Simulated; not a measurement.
# The substitutional impurity S_Br in KBr (Fm-3m) at charge −1

Aim: the structure, spin and electronic states of S_Br in KBr (Fm-3m) with charge −1. The model is a cell of 64 host atoms with 1 Br taken out and 1 S put in.

Main program and level: unnamed code; plane-wave PAW DFT, PBE; relaxation and single points of a defect supercell at fixed charge in a uniform background.

**1. Set-up**

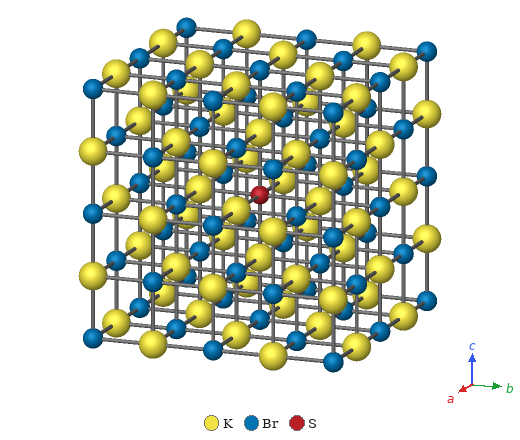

The starting structure, seen slightly off an axis (potassium yellow, bromine blue, sulfur red). Some periodic images of atoms are drawn too.

The cell holds 64 atoms: 32 K, 31 Br and 1 S. Its edges and angles: a = 13.402 Å, b = 13.402 Å, c = 13.402 Å, α = 90.0°, β = 90.0°, γ = 90.0°. It derives from KBr (space group Fm-3m). Nearest the centre at fractional (0.250, 0.500, 0.500): S31 at 0.00 Å, K27 at 3.35 Å, K28 at 3.35 Å, K25 at 3.35 Å, K19 at 3.35 Å, K12 at 3.35 Å, K57 at 3.35 Å, Br32 at 4.74 Å. The cell carries charge −1.

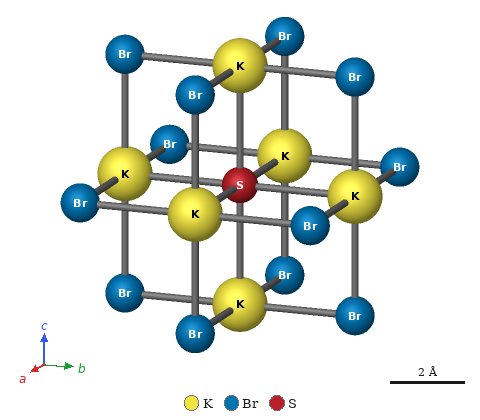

The atoms within 5 Å of the centre.

Structure file:

```xyz
64
Lattice="13.4017 0.0000 0.0000 0.0000 13.4017 0.0000 0.0000 0.0000 13.4017" Properties=species:S:1:pos:R:3 pbc="T T T"
K     0.0000    0.0000    0.0000
K     0.0000    3.3504    3.3504
K     3.3504    0.0000    3.3504
K     3.3504    3.3504    0.0000
Br    0.0000    0.0000    3.3504
Br    0.0000    3.3504    0.0000
Br    3.3504    0.0000    0.0000
Br    3.3504    3.3504    3.3504
K     0.0000    0.0000    6.7009
K     0.0000    3.3504   10.0513
K     3.3504    0.0000   10.0513
K     3.3504    3.3504    6.7009
Br    0.0000    0.0000   10.0513
Br    0.0000    3.3504    6.7009
Br    3.3504    0.0000    6.7009
Br    3.3504    3.3504   10.0513
K     0.0000    6.7009    0.0000
K     0.0000   10.0513    3.3504
K     3.3504    6.7009    3.3504
K     3.3504   10.0513    0.0000
Br    0.0000    6.7009    3.3504
Br    0.0000   10.0513    0.0000
Br    3.3504    6.7009    0.0000
Br    3.3504   10.0513    3.3504
K     0.0000    6.7009    6.7009
K     0.0000   10.0513   10.0513
K     3.3504    6.7009   10.0513
K     3.3504   10.0513    6.7009
Br    0.0000    6.7009   10.0513
Br    0.0000   10.0513    6.7009
S     3.3504    6.7009    6.7009
Br    3.3504   10.0513   10.0513
K     6.7009    0.0000    0.0000
K     6.7009    3.3504    3.3504
K    10.0513    0.0000    3.3504
K    10.0513    3.3504    0.0000
Br    6.7009    0.0000    3.3504
Br    6.7009    3.3504    0.0000
Br   10.0513    0.0000    0.0000
Br   10.0513    3.3504    3.3504
K     6.7009    0.0000    6.7009
K     6.7009    3.3504   10.0513
K    10.0513    0.0000   10.0513
K    10.0513    3.3504    6.7009
Br    6.7009    0.0000   10.0513
Br    6.7009    3.3504    6.7009
Br   10.0513    0.0000    6.7009
Br   10.0513    3.3504   10.0513
K     6.7009    6.7009    0.0000
K     6.7009   10.0513    3.3504
K    10.0513    6.7009    3.3504
K    10.0513   10.0513    0.0000
Br    6.7009    6.7009    3.3504
Br    6.7009   10.0513    0.0000
Br   10.0513    6.7009    0.0000
Br   10.0513   10.0513    3.3504
K     6.7009    6.7009    6.7009
K     6.7009   10.0513   10.0513
K    10.0513    6.7009   10.0513
K    10.0513   10.0513    6.7009
Br    6.7009    6.7009   10.0513
Br    6.7009   10.0513    6.7009
Br   10.0513    6.7009    6.7009
Br   10.0513   10.0513   10.0513
```

The host's dielectric constants go in as inputs: 2.50 for the electrons alone, 5.66 with the ions, from a response run on this crystal (DFPT, PBE) at that run's own cell.

The cell's shortest repeat is 13.4 Å.

**2. Relaxing the atoms, PBE**

Each atom starts 0.03 Å or so off its site in a random direction: a symmetric start keeps its symmetry, and would miss off-centre moves and Jahn–Teller distortions. Forces are taken at the zone centre alone. The cell holds 1 electron more than the neutral one, with a uniform background that keeps it neutral on the whole.

Contents of qm1.relax_smeared/input.yaml:

```yaml
crystal:
  lattice:
    - [6.70085131, 0.0, 0.0]
    - [0.0, 6.70085131, 0.0]
    - [0.0, 0.0, 6.70085131]
  atoms:
    - { symbol: K, position: [0.0, 0.0, 0.0] }
    - { symbol: K, position: [0.0, 0.5, 0.5] }
    - { symbol: K, position: [0.5, 0.0, 0.5] }
    - { symbol: K, position: [0.5, 0.5, 0.0] }
    - { symbol: Br, position: [0.0, 0.0, 0.5] }
    - { symbol: Br, position: [0.0, 0.5, 0.0] }
    - { symbol: Br, position: [0.5, 0.0, 0.0] }
    - { symbol: Br, position: [0.5, 0.5, 0.5] }
  supercell: [2, 2, 2]
  defects: [{ substitution: { at: 30, symbol: S } }]
total_charge: -1
basis:
  ecutwfc: 420
  xc_grid: 2
hamiltonian:
  xc: pbe
  pseudopotentials: { kind: paw, paw: { folder: soft_1 } }
kpoints:
  mp_grid: { grid: [1, 1, 1] }
scf:
  occupations: { method: fermi_dirac, width: 0.01 }
  max_iter: 60
output:
  forces: true
  charged_corrections: { epsilon: 2.5, static_epsilon: 5.66 }
relax:
  f_tol: 0.008
  max_steps: 80
  random_displacement: { amplitude: 0.03, seed: 5 }
checkpoint:
  write: "../qm1.relax_smeared.run"
  compress: false
  write_wavefunctions: true
  write_every: 100000
```

Started as:

```
> dft run input.yaml --threads 4 --pin off --max-ram 7536MiB --backend cpu --events-out ev --progress --plain --runs-dir out
```

Numbers of over 12 decimals in the logs are rounded to 6 here.

Output:

```text
[... repeated set-up lines and file paths are left out, and long positions are rounded to six places ...]
Engine: dft, aarch64-unknown-linux-gnu
Pseudopotentials: kind: paw
Pseudopotential: K, paw, valence charge 9, recommended cutoff 420 eV (normal), soft_1/K.paw
Pseudopotential: Br, paw, valence charge 7, recommended cutoff 420 eV (normal), soft_1/Br.paw
Pseudopotential: S, paw, valence charge 6, recommended cutoff 420 eV (normal), soft_1/S.paw
Functional definition: PBE
  parameter kappa = 0.804
  parameter beta = 0.066725
  exchange = pbe_x(kappa = kappa, mu = beta*pi^2/3)
  correlation = pbe_c(beta = beta)
Crystal: 64 atoms, lattice volume = 2407.021 Å³
Basis set: ecut = 420 eV, 47089 PW (Γ), exchange–correlation on 180×180×180 points (8 copies of the dense FFT grid, shifted against one another)
Bands: 320, of which v1, the nominal top of the filled ones, is band 256 counted from 1 (255 counted from 0)
Symmetry: 1 space group operations
k-points: 1
Non-local potential: K, projectors of the file, l = 0: 3, l = 1: 2, l = 2: 2
Non-local potential: Br, projectors of the file, l = 0: 2, l = 1: 2, l = 2: 2
Non-local potential: S, projectors of the file, l = 0: 2, l = 1: 2, l = 2: 1
PAW form: soft (Blöchl's): semilocal exchange-correlation on the pseudo side does not see the compensation charge
PAW one-centre angular grid: K, 110 points (default); XC on 64 Gauss nodes
PAW one-centre angular grid: Br, 110 points (default); XC on 64 Gauss nodes
PAW one-centre angular grid: S, 110 points (default); XC on 64 Gauss nodes
Initial density: superposition of atomic densities (chi_scale 0.1, normalization cell, long waves kept (reshape's long-wave potential 0.13 eV rms))
Initial wavefunctions: pseudopotential atomic-orbital guess
Functional: x = pbe(κ = 0.804, μ = 0.219515), c = pbe(β = 0.066725)
SCF iter   1: F=—  HF=-136519.685689 eV  |F-HF|=—  |Δ(HF+E_count)|=         —  Δρ=3.44e-2  dr2=5.35e1  ethr=3.10e-3  ⟨swp⟩=7.0  Hψ=1319  notcnv=0  defer=8
preconditioner: auto → Resta (q_TF=auto, 2.108 Å⁻¹)  ε∞=2.3  [insulator: Δε(μ)=3.146 eV  Ē_g=13.799 eV  σ=0.010 eV  W_gap=1.00  n_scr=388 (ndim 8)  ℏωp=16.0 eV  f_vac=0.000  D(μ)=0.00/eV (n_scr^D=0)  ε∞_Penn≈2.3]
SCF iter   2: F=—  HF=-136499.574005 eV  |F-HF|=—  |Δ(HF+E_count)|=    2.01e1  Δρ=1.09e-2  dr2=6.60e0  ethr=3.10e-3  ⟨swp⟩=3.0  Hψ=635  notcnv=0  defer=58
SCF iter   3: F=—  HF=-136497.188634 eV  |F-HF|=—  |Δ(HF+E_count)|=    2.39e0  Δρ=4.43e-3  dr2=7.50e-1  ethr=1.29e-3  ⟨swp⟩=2.0  Hψ=567  notcnv=0  defer=58
SCF iter   4: F=—  HF=-136497.256113 eV  |F-HF|=—  |Δ(HF+E_count)|=   6.75e-2  Δρ=1.23e-3  dr2=7.39e-2  ethr=1.47e-4  ⟨swp⟩=3.0  Hψ=478  notcnv=0  defer=58
SCF iter   5: F=—  HF=-136497.270808 eV  |F-HF|=—  |Δ(HF+E_count)|=   1.47e-2  Δρ=4.30e-4  dr2=7.69e-3  ethr=1.44e-5  ⟨swp⟩=3.0  Hψ=480  notcnv=0  defer=58
SCF iter   6: F=—  HF=-136497.277071 eV  |F-HF|=—  |Δ(HF+E_count)|=   6.26e-3  Δρ=1.78e-4  dr2=1.16e-3  ethr=1.50e-6  ⟨swp⟩=3.0  Hψ=495  notcnv=0  defer=58
SCF iter   7: F=—  HF=-136497.278355 eV  |F-HF|=—  |Δ(HF+E_count)|=   1.28e-3  Δρ=3.85e-5  dr2=5.23e-5  ethr=2.27e-7  ⟨swp⟩=3.0  Hψ=589  notcnv=0  defer=58
SCF iter   8: F=—  HF=-136497.278455 eV  |F-HF|=—  |Δ(HF+E_count)|=   1.00e-4  Δρ=1.13e-5  dr2=4.79e-6  ethr=1.02e-8  ⟨swp⟩=2.0  Hψ=438  notcnv=0  defer=58
SCF iter   9: F=-136497.278461 eV  HF=-136497.278461 eV  |F-HF|=4.28e-7  |Δ(HF+E_count)|=   5.55e-6  Δρ=1.91e-6  dr2=1.03e-7  ethr=3.13e-10  ⟨swp⟩=4.0  Hψ=978  notcnv=0
SCF 1 converged in 9 iterations: F = -136497.278461 eV  dr2 = 1.03e-7
  greatest PAW one-centre occupation: 0.987 electrons in one spin orbital (limit 2), on the K atom at site 56 (counted from 0), in its partial waves of l = 0
relax step   1: F+E_penalty+E_count = -136497.27846109 eV  Δ(F+E_penalty+E_count) = +0.000e0 eV  max|allowed force component| = 5.828e-1 eV/Å  Δτ_max = 0.0000 Å  (9 SCF iters, dr2 threshold 1.60e-6 eV, accepted)
[... the SCF cycles and remarks between the steps are left out from here to the last step ...]
relax step   2: F+E_penalty+E_count = -136497.84045728 eV  Δ(F+E_penalty+E_count) = -5.620e-1 eV  max|allowed force component| = 2.048e-1 eV/Å  Δτ_max = 0.1857 Å  (6 SCF iters, dr2 threshold 2.12e-5 eV, accepted)
relax step   3: F+E_penalty+E_count = -136497.89219213 eV  Δ(F+E_penalty+E_count) = -5.173e-2 eV  max|allowed force component| = 8.294e-2 eV/Å  Δτ_max = 0.0583 Å  (6 SCF iters, dr2 threshold 2.62e-6 eV, accepted)
relax step   4: F+E_penalty+E_count = -136497.90148367 eV  Δ(F+E_penalty+E_count) = -9.292e-3 eV  max|allowed force component| = 3.096e-3 eV/Å  Δτ_max = 0.0360 Å  (5 SCF iters, dr2 threshold 8.49e-7 eV, accepted)
iter 1 solved again at ethr=1.73e-10 eV; its pass at ethr=3.10e-3 eV (dr2=8.88e-7 eV) is discarded
SCF iter   1: F=—  HF=-136497.901542 eV  |F-HF|=—  |Δ(HF+E_count)|=         —  Δρ=6.20e-6  dr2=9.69e-7  ethr=1.73e-10  ⟨swp⟩=2.0  Hψ=984  notcnv=0  defer=57
SCF iter   2: F=—  HF=-136497.901483 eV  |F-HF|=—  |Δ(HF+E_count)|=   5.90e-5  Δρ=4.69e-6  dr2=5.75e-7  ethr=1.73e-10  ⟨swp⟩=3.0  Hψ=614  notcnv=0  defer=57
SCF iter   3: F=—  HF=-136497.901483 eV  |F-HF|=—  |Δ(HF+E_count)|=   5.90e-7  Δρ=3.02e-6  dr2=2.28e-7  ethr=1.12e-10  ⟨swp⟩=2.0  Hψ=338  notcnv=0  defer=57
SCF iter   4: F=-136497.901484 eV  HF=-136497.901484 eV  |F-HF|=3.03e-8  |Δ(HF+E_count)|=   4.88e-7  Δρ=9.55e-7  dr2=1.76e-8  ethr=1.25e-11  ⟨swp⟩=2.0  Hψ=1067  notcnv=0
SCF 5 converged in 4 iterations: F = -136497.901484 eV  dr2 = 1.76e-8
relax step   5: F+E_penalty+E_count = -136497.90148384 eV  Δ(F+E_penalty+E_count) = -1.718e-7 eV  max|allowed force component| = 3.146e-3 eV/Å  Δτ_max = 0.0000 Å  (4 SCF iters, accepted)
NSCF: frozen V_eff on 1 k-points
the search or the solves at the SCF's close seem to have found levels that the self-consistency loop had missed (the run counts 2). By its estimate they hold under 1e-12 electrons; where the run keeps them, the occupations were computed again with them
SCF converged after 4 iterations
Free energy (F): -136497.901484 eV
Harris-Foulkes:  -136497.901484 eV  (|F-HF|=3.03e-8)
Internal energy: -136497.901484 eV  (E = F + TS)
E sigma→0 (E₀):  -136497.901484 eV
Fermi energy:    4.008439 eV
--- Per-component energies (eV) ---
  E_band       = -4429.873185
  E_kinetic    = 12366.939491
  E_local      = -26813.407333  (includes V_loc(G=0)·N_el)
  E_nonlocal   = 2029.969827
  E_hartree    = 8940.470511
  E_xc         = -10558.685320
  E_vxc        = -8789.607893  (∫ρ·V_xc dr)
  E_paw        = -97355.093676  (= ΣΔE_a)
  E_vpaw       = -1104.708049  (= ΣTr[D̂ρ^β])
  E_aug_tail   = -0.000188  (compensation charges beyond the density's cutoff)
  E_ewald      = -25108.094797
  E_smearing   = -0.000000  (= −TS)
  E_closure    = -0.000000  (closes the sum)
  E_deformation_potential = -8.951036  (in the stress; not in F)
  Σ components = -136497.901484   (vs F -136497.901484, Δ=0.00e0)
--- Forces (eV/Å), atoms counted from 1 ---
  atom   1  K     -0.00100449     0.00026507     0.00014137
  atom   2  K      0.00083872     0.00084287     0.00081566
  [... 9 atoms left out ...]
  atom  12  K     -0.00009187     0.00269701    -0.00034010
  [... 6 atoms left out ...]
  atom  19  K      0.00014110    -0.00005131     0.00184856
  [... 5 atoms left out ...]
  atom  25  K      0.00303687    -0.00008558    -0.00000242
  [... 1 atom left out ...]
  atom  27  K      0.00010289     0.00024036    -0.00314609
  atom  28  K      0.00001718    -0.00281805    -0.00021966
  [... 1 atom left out ...]
  atom  30  Br     0.00259466    -0.00261407    -0.00017307
  atom  31  S     -0.00120487    -0.00022614     0.00257471
  atom  32  Br    -0.00012529    -0.00286169    -0.00266052
  [... 20 atoms left out ...]
  atom  53  Br    -0.00225020    -0.00000067     0.00217341
  [... 3 atoms left out ...]
  atom  57  K     -0.00249554    -0.00004965    -0.00042595
  [... 7 atoms left out ...]
  max |Σ_I F_I| component: 1.25e-5 eV/Å
--- Charged-cell corrections in eV (Makov–Payne, q = -1.000 e, ε = 5.660) ---
  F (periodic)     = -136497.901484  (uncorrected; the corrections below are reported, never added to it)
  E_corr1          = +0.269309  (monopole, q²α_M/2εL)
  F Makov-Payne    = -136497.632175  (F + E_corr1; no measured alignment; for a localised charge, not one spread in a band: unchecked)
  no potential alignment in this run, which stands beside a crystal: run the host's input off dft write-host-input, and read the two finished runs by dft place-levels (neither reads a slab, a wire or a sheet, whose cell leaves a vacuum)
--- Band table (eV) ---
  k-point 0: bands = ["-27.2534", "-27.2520", "-27.2520", "-27.2519", [... 312 left out ...] "8.3662", "8.3663", "8.7731", "8.7767"]
--- Relaxed structure (5 steps of the walk, 5 accepted, 0 SCFs on fresh bases) ---
  F+E_penalty+E_count = -136497.90148384 eV   max|allowed force component| = 3.146e-3 eV/Å
  atoms:
    - { symbol: K, position: [0.001020, 1.4404809355607353e-5, -0.000253] }
    - { symbol: K, position: [0.001329, 0.251289, 0.250991] }
    [... 9 atoms left out ...]
    - { symbol: K, position: [0.250100, 0.269542, 0.499715] }
    [... 6 atoms left out ...]
    - { symbol: K, position: [0.250072, 0.500021, 0.269261] }
    [... 5 atoms left out ...]
    - { symbol: K, position: [0.019600, 0.500042, 0.499763] }
    [... 1 atom left out ...]
    - { symbol: K, position: [0.250065, 0.500016, 0.730225] }
    - { symbol: K, position: [0.250105, 0.730528, 0.499781] }
    [... 1 atom left out ...]
    - { symbol: Br, position: [-0.003364, 0.753511, 0.499814] }
    - { symbol: S, position: [0.250122, 0.500037, 0.499685] }
    - { symbol: Br, position: [0.250087, 0.753504, 0.753246] }
    [... 20 atoms left out ...]
    - { symbol: Br, position: [0.503536, 0.500013, 0.246351] }
    [... 3 atoms left out ...]
    - { symbol: K, position: [0.480588, 0.500018, 0.499805] }
    [... 7 atoms left out ...]
```

Wall time 63 s (4 threads of Arm Neoverse V2, shared host); peak memory 2.4 GiB; 4.1 min of CPU time.

Relaxation path:

```
step  energy less that of the first step (eV)  largest force component (eV/Å)
   1                                   0.0000                          0.5828
   2                                  -0.5620                          0.2048
   3                                  -0.6137                          0.0829
   4                                  -0.6230                          0.0031
   5                                  -0.6230                          0.0031
```

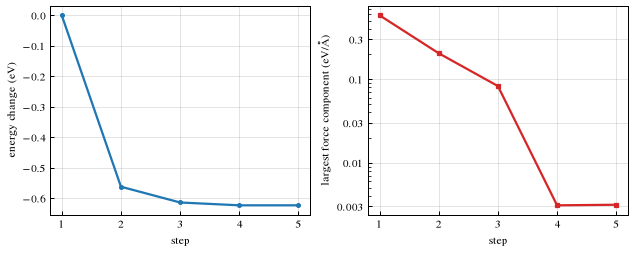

Energy and largest force along the relaxation.

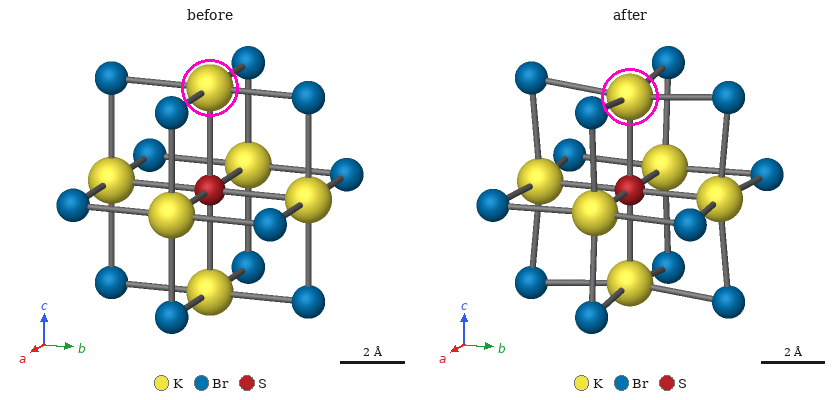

Before and after: the atoms that start within 5 Å of the centre. K27, which moves most, is ringed if it is among them.

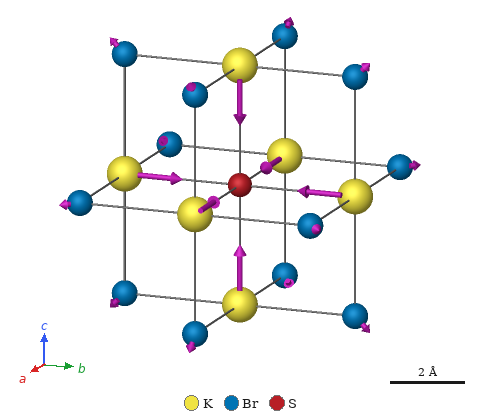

Displacements in the relaxation from the typed sites near the centre, exaggerated, the mean shift taken out; the longest in the cell stands for 0.26 Å.

The atoms that moved most (Å, from the sites as typed, ahead of the random displacement, the mean shift of all atoms taken out):

```
atom      dx      dy      dz  length
 K27   0.000   0.000  -0.262   0.262
 K12   0.000   0.262  -0.001   0.262
 K25   0.262   0.000   0.000   0.262
 K57  -0.261   0.000   0.000   0.261
 K28   0.000  -0.261   0.000   0.261
 K19   0.000   0.000   0.261   0.261
 Br8   0.000  -0.046  -0.048   0.067
Br32   0.000   0.047   0.047   0.066
```

The largest force component ends at 0.0031 eV/Å, within the tolerance of 0.008 eV/Å. The energy fell by 0.62 eV, counted from the randomly displaced start.

Neighbours of S31 at the end:

```
atom  distance (Å)
 K19         3.088
 K57         3.089
 K28         3.089
 K12         3.089
 K25         3.089
 K27         3.090
Br53         4.802
Br24         4.803
Br62         4.803
Br21         4.804
Br46         4.804
Br16         4.804
 Br8         4.804
Br61         4.804
Br14         4.804
Br30         4.804
```

[end of part 1 of 2]

[Logs are printed without paths, hosts, clocks, repeated set-up lines and the standing remarks that a program may print on its own settings, such as how far it seeks lower states.]

[Hosts, paths, dates, database ids (printed as entryN), source tags and the programs' standing remarks are cut or masked in the printed files.]

[A defect's name tells the site on which it was built; relaxed atoms can leave that site.]

[For some hosts the program warned that the k-mesh of the response run may be too coarse for force constants and the static dielectric constant; such warnings are not shown here.]
